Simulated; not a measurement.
# GeH₂ (triplet): one geometry, many settings at distance Ge1–H2 = 1.909 Å

Aim: run GeH₂ (triplet) at one geometry under a spread of methods and options, and see what each costs and gives.

The runs use an electronic-structure code, Gaussian basis; the settings change from run to run.

21 further runs of the same task are left out: 17 that didn't finish, 4 set aside as unsound or not needed.

## Step 1: The system

The geometry derives from a PBE0/def2-TZVP stationary point (not a proven minimum). One bond is set to the value named and the two fragments are kept rigid. No spin-orbit coupling is included. The filled d shell of Ge may be among the frozen orbitals whatever the setting's name suggests; the logs give the count.

3 atoms, charge 0, spin multiplicity 3.

Atoms are counted from 1 here; the program's logs count them from 0.

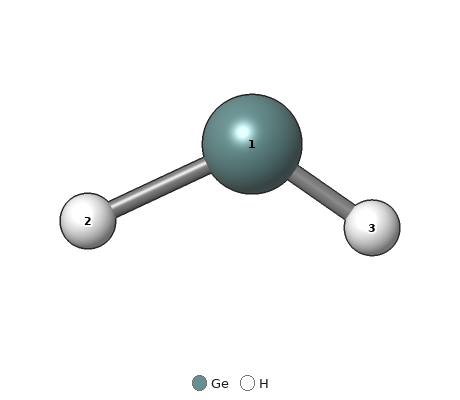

The structure; germanium teal, hydrogen white; atoms are numbered from 1 in the order of the file.

## Step 2: HF/cc-pVDZ

File in.yaml:

```yaml
crystal:
  periodic: [false, false, false]
  atoms:
    - {symbol: Ge, position_ang: [0.000000, -0.023273, 0.004309]}
    - {symbol: H, position_ang: [0.000000, 0.930672, -1.649254]}
    - {symbol: H, position_ang: [0.000000, 0.746546, 1.338710]}
basis:
  gaussian: {orbitals: cc-pVDZ, fitting: {mean_field: def2-universal-jkfit}}
magnetization: {spin_polarized: true, initial_magnetization: 2}
hamiltonian: {xc: hf}
output: {forces: true, orbitals: {seedname: orbitals}}
```

Launch:

```
$ dft run in.yaml --threads 1 --pin off --events-out ev --progress --plain --max-ram 2393MiB
```

Output:

```text
Functional definition: HF
  name "HF"
  cite "Fock, Z. Phys. 61, 126 (1930) doi:10.1007/BF01340294"
  parent pbe
  exchange = exact_x
  correlation = 0
302 factors; integrals over basis functions are off by at most 5.5e-1 eV
mean field evaluation 1: about -56501.1809 eV, gradient 5.8e0 eV
mean field evaluation 2: about -56501.6306 eV, gradient 2.3e0 eV
mean field evaluation 4: about -56501.7404 eV, gradient 3.4e-1 eV
mean field evaluation 8: about -56501.7445 eV, gradient 2.6e-5 eV
mean field -56501.74452702 eV, -2076.4008131099 hartree, gradient 2.6e-5 eV, S^2 2.018374; 0 other end points of the search recorded, 0 dependent functions left out
the calculation of the forces begins
reference -56501.74452702 eV, -2076.4008131099 hartree; 18, 16 occupied and 19, 21 virtual orbitals, 302 factors
Total energy: -56501.74452702 eV, -2076.4008131099 hartree
Atom 0 at     0.000000    -0.023273     0.004309 Å, force     0.000000     1.331424    -2.541587 eV/Å
Atom 1 at     0.000000     0.930672    -1.649254 Å, force    -0.000000    -1.409167     2.592392 eV/Å
Atom 2 at     0.000000     0.746546     1.338710 Å, force    -0.000000     0.077742    -0.050805 eV/Å
Dipole moment:    -0.000000    -0.083846     0.109064 e Å
```

Run time: 0.21 s. Hardware: 1 thread of Arm Neoverse V1, shared host.

From the report: ⟨S²⟩ of the determinant 2.018 (pure triplet: 2.00).

## Step 3: CCSD on UHF/cc-pVTZ-DK

File in.yaml:

```yaml
crystal:
  periodic: [false, false, false]
  atoms:
    - {symbol: Ge, position_ang: [0.000000, -0.023273, 0.004309]}
    - {symbol: H, position_ang: [0.000000, 0.930672, -1.649254]}
    - {symbol: H, position_ang: [0.000000, 0.746546, 1.338710]}
basis:
  gaussian: {orbitals: cc-pVTZ-DK}
magnetization: {spin_polarized: true, initial_magnetization: 2}
correlation: {method: ccsd, electrons: outside_noble_gas}
```

Launched as before.

Output, shortened:

```text
Functional definition: HF
  name "HF"
  cite "Fock, Z. Phys. 61, 126 (1930) doi:10.1007/BF01340294"
  parent pbe
[...]
433 factors; integrals over basis functions are off by at most 1.1e-3 eV
[...]
mean field -57094.15963172 eV, -2098.1716666542 hartree, gradient 1.9e-6 eV, S^2 2.027350; 1 other end points of the search recorded, 0 dependent functions left out
determinant -57094.15963172 eV, -2098.1716666542 hartree, with singles and doubles -57097.25818040 eV, -2098.2855362181 hartree
determinant -57091.49425753 eV, -2098.0737159596 hartree, with singles and doubles -57094.51043339 eV, -2098.1845583779 hartree
14 core orbitals not correlated: weight in the atoms' cores, before any rotation towards them, 1.000 or more for the frozen orbitals, at most 0.000 for the correlated occupied ones
reference -57094.15963172 eV, -2098.1716666542 hartree; 4, 2 occupied and 53, 55 virtual orbitals, 433 factors
second order -2.37399300 eV of doubles, -0.00000000 eV of singles
cycle   1  -3.02250298 eV  change   -2.0e-1 eV  update   1.7e-2
[...]
cycle  10  -3.03334143 eV  change    1.4e-6 eV  update   4.5e-6
Total energy: -57097.19297315 eV, -2098.2831398957 hartree
Relativity: scalar
```

Run time: 2.1 s. Hardware: 1 thread of Arm Neoverse V1, shared host.

From the report: ⟨S²⟩ of the determinant 2.027 (pure triplet: 2.00); correlation -3.0333 eV; T1 0.026; largest double amplitude 0.06.

## Step 4: CCSDT on ROHF/cc-pVDZ

File in.yaml:

```yaml
crystal:
  periodic: [false, false, false]
  atoms:
    - {symbol: Ge, position_ang: [0.000000, -0.023273, 0.004309]}
    - {symbol: H, position_ang: [0.000000, 0.930672, -1.649254]}
    - {symbol: H, position_ang: [0.000000, 0.746546, 1.338710]}
basis:
  gaussian: {orbitals: cc-pVDZ}
magnetization: {spin_polarized: false, initial_magnetization: 2}
correlation: {method: ccsdt, electrons: valence}
```

The command is unchanged.

Output, shortened:

```text
Functional definition: HF
  name "HF"
  cite "Fock, Z. Phys. 61, 126 (1930) doi:10.1007/BF01340294"
  parent pbe
[...]
703 factors; integrals over basis functions are off by at most 2.0e-7 eV
[...]
mean field -56501.66443011 eV, -2076.3978696029 hartree, gradient 1.5e-6 eV, S^2 2.000000; 1 other end points of the search recorded, 0 dependent functions left out
[...]
determinant -56501.66443011 eV, -2076.3978696029 hartree, with singles and doubles -56504.77561783 eV, -2076.5122036429 hartree
determinant -56498.80075223 eV, -2076.2926313818 hartree, with singles and doubles -56501.90300723 eV, -2076.4066371504 hartree
9 core orbitals not correlated: weight in the atoms' cores, before any rotation towards them, 1.000 or more for the frozen orbitals, at most 0.000 for the correlated occupied ones
reference -56501.66443011 eV, -2076.3978696029 hartree; 9, 7 occupied and 19, 21 virtual orbitals, 703 factors
second order -2.42377150 eV of doubles, -0.04477992 eV of singles
cycle   1  -2.88009014 eV  change   -4.1e-1 eV  update   6.6e-2
[...]
cycle  17  -3.22110001 eV  change   -2.9e-7 eV  update   5.1e-7
Total energy: -56504.88553012 eV, -2076.5162428450 hartree
```

It took 7 s on 1 thread of Arm Neoverse V1, shared host.

From the report: correlation -3.2211 eV; T1 0.016; largest double amplitude 0.07.

## Step 5: CCSDT on UHF/cc-pVDZ

Edit in.yaml of step 4 so:

```diff
@@ -8,3 +8,4 @@
   gaussian: {orbitals: cc-pVDZ}
-magnetization: {spin_polarized: false, initial_magnetization: 2}
+magnetization: {spin_polarized: true, initial_magnetization: 2}
 correlation: {method: ccsdt, electrons: valence}
+accuracy: high
```

The command is unchanged.

Output, shortened:

```text
Functional definition: HF
  name "HF"
  cite "Fock, Z. Phys. 61, 126 (1930) doi:10.1007/BF01340294"
  parent pbe
[...]
712 factors; integrals over basis functions are off by at most 4.4e-9 eV
[...]
mean field -56501.74486185 eV, -2076.4008254147 hartree, gradient 3.9e-8 eV, S^2 2.018432; 1 other end points of the search recorded, 0 dependent functions left out
determinant -56501.74486185 eV, -2076.4008254147 hartree, with singles and doubles -56504.77746253 eV, -2076.5122714342 hartree
determinant -56498.95153666 eV, -2076.2981726076 hartree, with singles and doubles -56501.90626782 eV, -2076.4067569749 hartree
9 core orbitals not correlated: weight in the atoms' cores, before any rotation towards them, 1.000 or more for the frozen orbitals, at most 0.000 for the correlated occupied ones
reference -56501.74486185 eV, -2076.4008254147 hartree; 9, 7 occupied and 19, 21 virtual orbitals, 712 factors
second order -2.37532625 eV of doubles, -0.00000000 eV of singles
cycle   1  -2.78392180 eV  change   -4.1e-1 eV  update   6.6e-2
[...]
cycle  26  -3.14085445 eV  change  -8.5e-10 eV  update   2.0e-9
Total energy: -56504.88571629 eV, -2076.5162496866 hartree
```

Wall time 11 s (1 thread of Arm Neoverse V1, shared host).

From the report: ⟨S²⟩ of the determinant 2.018 (pure triplet: 2.00); correlation -3.1409 eV; T1 0.015; largest double amplitude 0.07.

## Step 6: All runs side by side

Where basis and cores are those of an earlier FCI/cc-pVDZ run (-56504.3984 eV), and the state is the same kind, the miss against it is given.

```
                 level         correlated  functions  energy (eV)  from FCI (meV)    time
            HF/cc-pVDZ                            37  -56501.7445          2653.8  0.21 s
CCSD on UHF/cc-pVTZ-DK  outside noble gas         71  -57097.1930                   2.1 s
 CCSDT on ROHF/cc-pVDZ            valence         37  -56504.8855                     7 s
  CCSDT on UHF/cc-pVDZ            valence         37  -56504.8857                    11 s
```

## Step 7: Outcome

| quantity | value |
| --- | --- |
| runs | 4 |
| quickest | HF/cc-pVDZ, 0.21 s |
| slowest | CCSDT on UHF/cc-pVDZ, 11 s |

What this shows: Total energies in different bases, with other cores or another treatment of relativity can't be set against each other. CCSDT on UHF/cc-pVDZ took 52 times as long as HF/cc-pVDZ; the jobs differ in more than the method. Hartree-Fock, CASSCF and CASCI lack dynamic correlation by design.
